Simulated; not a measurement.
# Formation energy and levels of the self-interstitial O_i (4-fold void) in ThSiO4 (I4_1/amd), part 2 of 2

Aim: at which Fermi levels does O_i (4-fold void) in ThSiO4 (I4_1/amd) change its charge? The model is a cell of 48 host atoms with 1 O put in.

Place-levels on PBEsol runs: charge-transition levels and formation energies with image-charge correction and potential alignment at the atomic sites.

So far: The starting structure; What was run first; Placing the levels, PBEsol.

### Step 3. Placing the levels, PBEsol (continued)

Charge transition levels, in eV, zero at the valence-band top of the host:

```tsv
	conduction bottom	valence top
O_i (4-fold void)	4.98	0.00
```

```tsv
	level	energy (eV)
O_i (4-fold void)	(+1/0)	0.02
O_i (4-fold void)	(0/−1)	2.13
O_i (4-fold void)	(−1/−2)	2.41
```

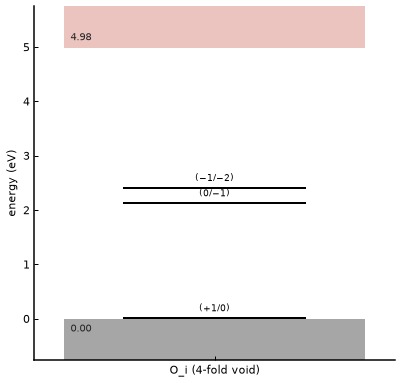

Charge transition levels. Shaded: valence and conduction bands.

### Step 4. The same at the relaxations' own k-points

The relaxations' own energies give the levels at their sampling, for comparison.

levels.relax_mesh.yaml reads:

```yaml
host:
  run: host.relax.run
  levels_from: { run: edges.relax.run }
states: [qm2.relax.run, qm2_M2.relax.run, qm1_M1.relax.run, q0.relax.run, q0_M2.relax.run, qp1_M1.relax.run]
chemical_potentials:
  O:
    energy: -558.282649
    dataset: "<sha256 of the dataset>"
```

Started as:

```bash
dft place-levels levels.relax_mesh.yaml -- --threads 4 --pin off --max-ram 7536MiB
```

Log:

```text
(+1/0) 0.014 eV above the valence edge, 4.967 eV under the conduction edge
(0/-1) 2.129 eV above the valence edge, 2.852 eV under the conduction edge
(-1/-2) 2.410 eV above the valence edge, 2.571 eV under the conduction edge
formation energy of charge +1: +1.474 eV with the Fermi level at the valence edge
formation energy of charge 0: +1.488 eV with the Fermi level at the valence edge
formation energy of charge -1: +3.617 eV with the Fermi level at the valence edge
formation energy of charge -2: +6.027 eV with the Fermi level at the valence edge
  edges by pbesol of host.levels_from (edges.relax.run), its mesh sampled to repeats of 35.67 Å (the valence edge +0.127 eV and the conduction edge -0.109 eV from those of the host's own run), gap 4.981 eV; the host is sampled to repeats of 9.52 Å
[... the lines on each state left out ...]
```

Wall time 0.15 s (4 threads of Arm Neoverse V2, shared host).

Levels between neighbouring charges, in eV above the valence top:

```tsv
	gap (eV)	(+1/0)	(0/−1)	(−1/−2)
one point at (¼, ¼, ¼)	4.98	0.01	2.13	2.41
a 2×2×2 shifted mesh	4.98	0.02	2.13	2.41
```

Going from one point at (¼, ¼, ¼) to a 2×2×2 shifted mesh moves the levels that carry no band-filling term by up to 0.00 eV and formation energies against the elements by up to 0.02 eV.

### Step 5. What a wrong or other choice does

In this try the input is made faulty on purpose, to show what that does.

A choice is tested by changing it alone.

levels.try0.yaml is levels.point.yaml with these lines changed:

```diff
-epsilon: [3.7, 3.7, 3.93]
-static_epsilon: [13.47, 13.47, 11.97]
+epsilon: 1.0001
+static_epsilon: 1.0001
```

Started as:

```bash
dft place-levels levels.try0.yaml -- --threads 4 --pin off --max-ram 7536MiB
```

Log:

```text
(+1/0) 0.157 eV beneath the valence edge (-1.418 eV without the band-filling correction), in the valence band
(0/-1) 3.564 eV above the valence edge, 1.416 eV under the conduction edge
(-1/-2) 5.937 eV above the valence edge (+6.705 eV without the band-filling correction), in the conduction band
formation energy of charge +1: +1.631 eV with the Fermi level at the valence edge
formation energy of charge 0: +1.474 eV with the Fermi level at the valence edge
formation energy of charge -1: +5.038 eV with the Fermi level at the valence edge
formation energy of charge -2: +10.975 eV with the Fermi level at the valence edge
vertical -2 to 0: no energy, since no alignment is typed
vertical -2 to 0: no energy, since no alignment is typed
vertical -1 to 0: no energy, since no alignment is typed
vertical +1 to 0: no energy, since no alignment is typed
[...]
[... the lines on each state left out ...]
```

Wall time 0.46 s (4 threads of Arm Neoverse V2, shared host).

The change: no screening of the image charge.

Levels in eV above the valence top; the changed ones are not the defect's:

```tsv
	gap (eV)	(+1/0)	(0/−1)	(−1/−2)
changed	4.98	-0.16	3.56	5.94
as set up	4.98	0.02	2.13	2.41
```

The largest shift is 3.53 eV, band-filling terms included.

### Step 6. A changed set-up

In this try the input is made faulty on purpose, to show what that does.

A choice is tested by changing it alone.

levels.try1.yaml is levels.point.yaml with these lines changed:

```diff
-static_epsilon: [13.47, 13.47, 11.97]
+static_epsilon: [3.7, 3.7, 3.93]
```

Started as:

```bash
dft place-levels levels.try1.yaml -- --threads 4 --pin off --max-ram 7536MiB
```

Log:

```text
[...]
(0/-1) 2.423 eV above the valence edge, 2.558 eV under the conduction edge
(-1/-2) 3.287 eV above the valence edge, 1.694 eV under the conduction edge
formation energy of charge +1: +1.631 eV with the Fermi level at the valence edge
formation energy of charge 0: +1.474 eV with the Fermi level at the valence edge
formation energy of charge -1: +3.897 eV with the Fermi level at the valence edge
formation energy of charge -2: +7.183 eV with the Fermi level at the valence edge
vertical -2 to 0: no energy, since no alignment is typed
vertical -2 to 0: no energy, since no alignment is typed
vertical -1 to 0: no energy, since no alignment is typed
vertical +1 to 0: no energy, since no alignment is typed
[...]
[... the lines on each state left out ...]
```

Run time: 0.47 s. Hardware: 4 threads of Arm Neoverse V2, shared host.

The change: the electronic dielectric constant for relaxed ions.

Levels in eV above the valence top; the changed ones are not the defect's:

```tsv
	gap (eV)	(+1/0)	(0/−1)	(−1/−2)
changed	4.98	-0.16	2.42	3.29
as set up	4.98	0.02	2.13	2.41
```

The largest shift is 0.87 eV, band-filling terms included.

### Step 7. Results

* gap of the host: 4.98 eV (PBEsol)
* level (plus 1/0): 0.02 eV above the valence top
* level (0/minus 1): 2.13 eV above the valence top
* level (minus 1/minus 2): 2.41 eV above the valence top
* lowest of the charges placed, just above the valence top (0.02 eV): 0
* lowest of the charges placed, just below the conduction bottom (0.02 eV): −2
* lowest formation energy at mid-gap of the charges run, elemental references: 1.04 eV

**Reading.** Of the charges placed (−2, −1, 0 and +1), the lowest changes at 2.13 eV (0/−1) and 2.41 eV (−1/−2) above the valence top, in a gap of 4.98 eV. (+1/0) lies 0.02 eV from a band edge, less than the doubt on such levels. Charges below −2 were not placed, so these runs say nothing of levels that involve them. States placed: +1 at 1 μB; 0 at 0 μB and 2 μB; −1 at 1 μB; −2 at 0 μB and 2 μB. Other spin states or structures, where not listed, weren't placed. At charge −2, −1, 0 and +1 the atom put in ends up to 1.1 Å from its starting place, so the name tells the start alone and the levels can join different sites. Going from one point at (¼, ¼, ¼) to a 2×2×2 shifted mesh moves the levels that carry no band-filling term by up to 0.00 eV and formation energies against the elements by up to 0.02 eV. The program doubts the alignment of potentials for at least one state, a sign that the cell is small. Limits: PBEsol makes the gap too small and tends to spread out bound carriers; where a gas molecule sets a chemical potential or the host's formation energy, its binding is uncorrected; spin–orbit coupling, which can matter with heavy atoms, is left out.

[Logs are printed without paths, hosts, clocks, repeated set-up lines and the standing remarks that a program may print on its own settings, such as how far it seeks lower states.]

[Hosts, paths, dates, database ids (printed as entryN), source tags and the programs' standing remarks are cut or masked in the printed files.]

[Where a table of states has a column of steps, it counts the stored structures, which are thinned; the runs took as many ionic steps or more.]

[A defect's name tells the site on which it was built; relaxed atoms can leave that site.]

[For some hosts the program warned that the k-mesh of the response run may be too coarse for force constants and the static dielectric constant; such warnings are not shown here.]
